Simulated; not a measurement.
Geometry relaxation, with input and output: AlH₂O₂

The run: geometry relaxation of AlH₂O₂, multiplicity 2. Method and program: UKS PBE0-D4/def2-TZVP.

Figures and captions count atoms from 1; the log counts them from 0 in places.

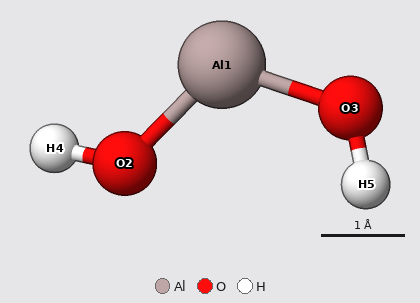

The input geometry (ball-and-stick view, seen at a tilt; atoms are numbered from 1 in the order of the input). Sticks mark near contacts. Bond lengths as drawn: Al–O 1.70 Å and H–O 0.95 Å.

### Summary

```csv
quantity,value
outcome,converged
total energy,−10720.0357 eV
mean-field energy,−10719.9809 eV
dispersion energy,−0.0549 eV
⟨S²⟩,0.752
SCF solution under orbital rotations,stable
largest force (length of the vector) at the end,0.001 eV/Å
dipole moment,1.35 D
hardware,"4 CPU threads, shared host"
wall time,7 s (CPU time 22 s)
peak memory,0.73 GiB
```

### Input
```yaml
crystal:
  periodic: [false, false, false]
  atoms:
    - {symbol: Al, position_ang: [-0.148258, -1.031499, 0.235278]}
    - {symbol: O, position_ang: [-1.756522, -1.352289, -0.214096]}
    - {symbol: O, position_ang: [0.767716, -2.320905, 0.856926]}
    - {symbol: H, position_ang: [-2.304460, -0.739149, -0.698495]}
    - {symbol: H, position_ang: [0.371010, -3.169603, 1.040753]}
basis:
  gaussian: {orbitals: def2-TZVP}
magnetization: {spin_polarized: true, initial_magnetization: 1}
hamiltonian: {xc: pbe0, dispersion: d4}
relax: {f_tol: 0.005, max_steps: 200}
```

Run as:
```bash
dft run in.yaml --threads 4 --pin off --events-out ev --progress --plain --max-ram 46080MiB --backend cpu
```

### Log
```
Functional definition: PBE0
  name "PBE0"
  cite "Adamo & Barone, J. Chem. Phys. 110, 6158 (1999) doi:10.1063/1.478522"
  cite "Perdew, Burke & Ernzerhof, Phys. Rev. Lett. 77, 3865 (1996) doi:10.1103/PhysRevLett.77.3865"
  parent pbe
  parameter a = 0.25
  parameter kappa = 0.804
  parameter beta = 0.06672455060314922
  exchange = (1 - a)*pbe_x(kappa = kappa, mu = beta*pi^2/3) + a*exact_x
  correlation = pbe_c(beta = beta)
669 factors; their error is unknown
mean field evaluation 1: about -10708.9507 eV, gradient 5.7e1 eV
mean field evaluation 2: about -10673.4779 eV, gradient 1.1e2 eV
mean field evaluation 4: about -10719.7906 eV, gradient 7.0e0 eV
mean field evaluation 8: about -10719.9527 eV, gradient 3.9e-2 eV
mean field evaluation 16: about -10719.9741 eV, gradient 8.9e-5 eV
mean field -10719.97412615 eV, -393.9517828764 hartree, gradient 8.9e-5 eV, S^2 0.751554; 0 other end points of the search recorded, 0 dependent functions left out
the calculation of the forces begins
reference -10719.97415330 eV, -393.9517838744 hartree; 16, 15 occupied and 95, 96 virtual orbitals, 669 factors
relax step   1: F+E_penalty+E_count = -10720.02908953 eV  Δ(F+E_penalty+E_count) = +0.000e0 eV  max|allowed force component| = 2.606e-1 eV/Å  Δτ_max = 0.0000 Å  (27 SCF iters, accepted)
these checks for a lower state are left out or cut short: starts, cluster_reference, orbital_swaps, neighbouring_geometries, increment
669 factors; their error is unknown
mean field -10719.97884578 eV, -393.9519563199 hartree, gradient 9.3e-6 eV, S^2 0.751564; 0 other end points of the search recorded, 0 dependent functions left out
the calculation of the forces begins
reference -10719.97887292 eV, -393.9519573173 hartree; 16, 15 occupied and 95, 96 virtual orbitals, 669 factors
relax step   2: F+E_penalty+E_count = -10720.03376802 eV  Δ(F+E_penalty+E_count) = -4.678e-3 eV  max|allowed force component| = 8.133e-2 eV/Å  Δτ_max = 0.0257 Å  (31 SCF iters, accepted)
these checks for a lower state are left out or cut short: starts, cluster_reference, orbital_swaps, neighbouring_geometries, increment
669 factors; their error is unknown
mean field -10719.98050561 eV, -393.9520173172 hartree, gradient 1.2e-5 eV, S^2 0.751572; 0 other end points of the search recorded, 0 dependent functions left out
the calculation of the forces begins
reference -10719.98053276 eV, -393.9520183153 hartree; 16, 15 occupied and 95, 96 virtual orbitals, 669 factors
relax step   3: F+E_penalty+E_count = -10720.03537463 eV  Δ(F+E_penalty+E_count) = -1.607e-3 eV  max|allowed force component| = 4.947e-2 eV/Å  Δτ_max = 0.0320 Å  (30 SCF iters, accepted)
these checks for a lower state are left out or cut short: starts, cluster_reference, orbital_swaps, neighbouring_geometries, increment
669 factors; their error is unknown
mean field evaluation 32: about -10719.9600 eV, gradient 3.3e-4 eV
mean field -10719.98066591 eV, -393.9520232085 hartree, gradient 7.9e-6 eV, S^2 0.751572; 0 other end points of the search recorded, 0 dependent functions left out
the calculation of the forces begins
reference -10719.98069308 eV, -393.9520242069 hartree; 16, 15 occupied and 95, 96 virtual orbitals, 669 factors
relax step   4: F+E_penalty+E_count = -10720.03553039 eV  Δ(F+E_penalty+E_count) = -1.558e-4 eV  max|allowed force component| = 4.053e-2 eV/Å  Δτ_max = 0.0061 Å  (33 SCF iters, accepted)
these checks for a lower state are left out or cut short: starts, cluster_reference, orbital_swaps, neighbouring_geometries, increment
669 factors; their error is unknown
mean field -10719.98077788 eV, -393.9520273232 hartree, gradient 7.9e-6 eV, S^2 0.751571; 0 other end points of the search recorded, 0 dependent functions left out
the calculation of the forces begins
reference -10719.98080507 eV, -393.9520283224 hartree; 16, 15 occupied and 95, 96 virtual orbitals, 669 factors
relax step   5: F+E_penalty+E_count = -10720.03564130 eV  Δ(F+E_penalty+E_count) = -1.109e-4 eV  max|allowed force component| = 2.825e-2 eV/Å  Δτ_max = 0.0084 Å  (32 SCF iters, accepted)
these checks for a lower state are left out or cut short: starts, cluster_reference, orbital_swaps, neighbouring_geometries, increment
669 factors; their error is unknown
mean field -10719.98082371 eV, -393.9520290075 hartree, gradient 1.2e-5 eV, S^2 0.751573; 0 other end points of the search recorded, 0 dependent functions left out
the calculation of the forces begins
reference -10719.98085091 eV, -393.9520300070 hartree; 16, 15 occupied and 95, 96 virtual orbitals, 669 factors
relax step   6: F+E_penalty+E_count = -10720.03567808 eV  Δ(F+E_penalty+E_count) = -3.677e-5 eV  max|allowed force component| = 7.944e-3 eV/Å  Δτ_max = 0.0024 Å  (26 SCF iters, accepted)
these checks for a lower state are left out or cut short: starts, cluster_reference, orbital_swaps, neighbouring_geometries, increment
669 factors; their error is unknown
mean field -10719.98082973 eV, -393.9520292287 hartree, gradient 1.1e-5 eV, S^2 0.751573; 0 other end points of the search recorded, 0 dependent functions left out
the calculation of the forces begins
reference -10719.98085693 eV, -393.9520302281 hartree; 16, 15 occupied and 95, 96 virtual orbitals, 669 factors
relax step   7: F+E_penalty+E_count = -10720.03568233 eV  Δ(F+E_penalty+E_count) = -4.248e-6 eV  max|allowed force component| = 4.579e-4 eV/Å  Δτ_max = 0.0008 Å  (25 SCF iters, accepted)
669 factors; their error is unknown
mean field evaluation 64: about -10719.9601 eV, gradient 2.2e-1 eV
```

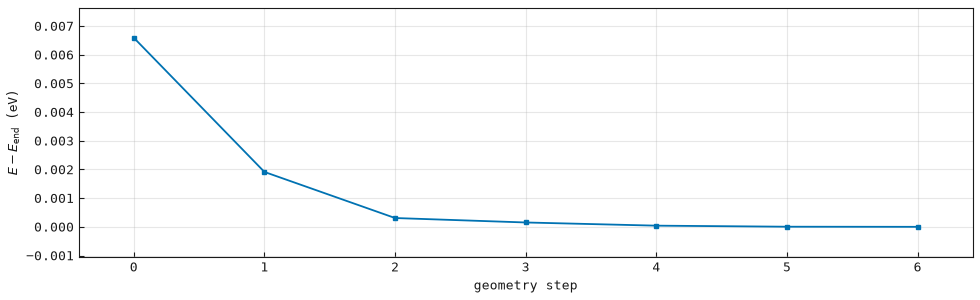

Progress of the relaxation, step by step (the first geometry is step 0 here and step 1 in the log).

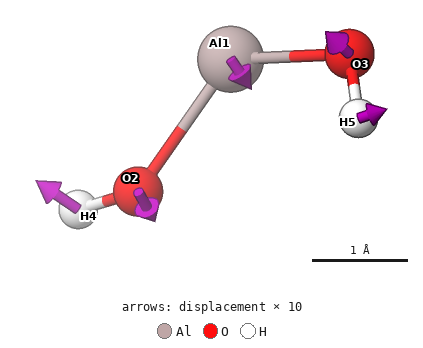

The starting structure with the displacements as pink arrows, magnified 10 times (ball-and-stick view, seen at a tilt). The two geometries are laid on each other by the best rigid fit. The energy falls by 0.007 eV in 6 geometry steps. The largest force component goes from 0.26 to 0.00046 eV/Å. The atom that moves furthest after the best rigid fit is H4 (0.056 Å). By element the largest moves are H 0.056 Å, O 0.050 Å, Al 0.042 Å. (Atoms are counted from 1 in the order of the input.)

```
mean field -10719.98082973 eV, -393.9520292287 hartree, gradient 1.2e-5 eV, S^2 0.751573; 1 other end points of the search recorded, 0 dependent functions left out
the calculation of the forces begins
reference -10719.98085693 eV, -393.9520302281 hartree; 16, 15 occupied and 95, 96 virtual orbitals, 669 factors
Total energy: -10720.03570952 eV, -393.9540460237 hartree
Atom 0 at    -0.149080    -1.056166     0.201912 Å, force    -0.000458    -0.000255    -0.000105 eV/Å
Atom 1 at    -1.758571    -1.363611    -0.262882 Å, force     0.000168     0.000155     0.000022 eV/Å
Atom 2 at     0.758944    -2.307354     0.899238 Å, force    -0.000051    -0.000210     0.000081 eV/Å
Atom 3 at    -2.322827    -0.701983    -0.660816 Å, force     0.000264    -0.000078     0.000116 eV/Å
Atom 4 at     0.401021    -3.184330     1.042914 Å, force     0.000076     0.000388    -0.000114 eV/Å
Dipole moment:    -0.210703     0.143462    -0.116927 e Å
```

### Trajectory as extended XYZ (Å, eV, eV/Å), 7 frames, from step=1 to step=7
```
5
Properties=species:S:1:pos:R:3:forces:R:3 step=1 energy=-10720.02909
Al   -0.1483   -1.0315    0.2353    0.0897  -0.1038  -0.0068
O    -1.7565   -1.3523   -0.2141   -0.0067  -0.0501  -0.0137
O     0.7677   -2.3209    0.8569    0.0532   0.2606   0.0132
H    -2.3045   -0.7391   -0.6985   -0.0713   0.0794  -0.0046
H     0.3710   -3.1696    1.0408   -0.0649  -0.1861   0.0119
5
Properties=species:S:1:pos:R:3:forces:R:3 step=2 energy=-10720.03377
Al   -0.1454   -1.0409    0.2194    0.0553  -0.0660   0.0039
O    -1.7539   -1.3589   -0.2356   -0.0599   0.0287  -0.0515
O     0.7663   -2.3141    0.8784   -0.0210   0.0813   0.0117
H    -2.3156   -0.7246   -0.6804    0.0217  -0.0147   0.0428
H     0.3780   -3.1750    1.0385    0.0039  -0.0293  -0.0069
5
Properties=species:S:1:pos:R:3:forces:R:3 step=3 energy=-10720.03537
Al   -0.1428   -1.0534    0.1999    0.0168  -0.0139   0.0155
O    -1.7511   -1.3664   -0.2642   -0.0484   0.0425  -0.0256
O     0.7618   -2.3063    0.9039   -0.0413  -0.0041  -0.0202
H    -2.3260   -0.7081   -0.6551    0.0495  -0.0439   0.0252
H     0.3875   -3.1792    1.0358    0.0234   0.0194   0.0051
5
Properties=species:S:1:pos:R:3:forces:R:3 step=4 energy=-10720.03553
Al   -0.1446   -1.0541    0.1999    0.0179  -0.0202   0.0171
O    -1.7533   -1.3650   -0.2640   -0.0374   0.0305  -0.0195
O     0.7602   -2.3070    0.9031   -0.0166   0.0405  -0.0241
H    -2.3256   -0.7061   -0.6568    0.0366  -0.0316   0.0183
H     0.3928   -3.1812    1.0381   -0.0004  -0.0193   0.0082
5
Properties=species:S:1:pos:R:3:forces:R:3 step=5 energy=-10720.03564
Al   -0.1484   -1.0555    0.2041   -0.0188   0.0275  -0.0184
O    -1.7571   -1.3633   -0.2628   -0.0016  -0.0034   0.0007
O     0.7595   -2.3078    0.8965    0.0130  -0.0282   0.0179
H    -2.3233   -0.7036   -0.6611    0.0029   0.0023   0.0014
H     0.3989   -3.1832    1.0436    0.0046   0.0017  -0.0017
5
Properties=species:S:1:pos:R:3:forces:R:3 step=6 energy=-10720.03568
Al   -0.1489   -1.0558    0.2021    0.0045  -0.0046   0.0025
O    -1.7581   -1.3630   -0.2631    0.0019  -0.0079   0.0032
O     0.7590   -2.3076    0.8989   -0.0046  -0.0012  -0.0006
H    -2.3234   -0.7025   -0.6608   -0.0036   0.0070  -0.0033
H     0.4008   -3.1845    1.0432    0.0018   0.0067  -0.0018
5
Properties=species:S:1:pos:R:3:forces:R:3 step=7 energy=-10720.03568
Al   -0.1491   -1.0562    0.2019   -0.0005  -0.0003  -0.0001
O    -1.7586   -1.3636   -0.2629    0.0002   0.0002   0.0000
O     0.7589   -2.3074    0.8992   -0.0001  -0.0002   0.0001
H    -2.3228   -0.7020   -0.6608    0.0003  -0.0001   0.0001
H     0.4010   -3.1843    1.0429    0.0001   0.0004  -0.0001
```

Hardware: 4 threads of AMD EPYC 7R13. The machine was shared with other jobs. The program was a development build.
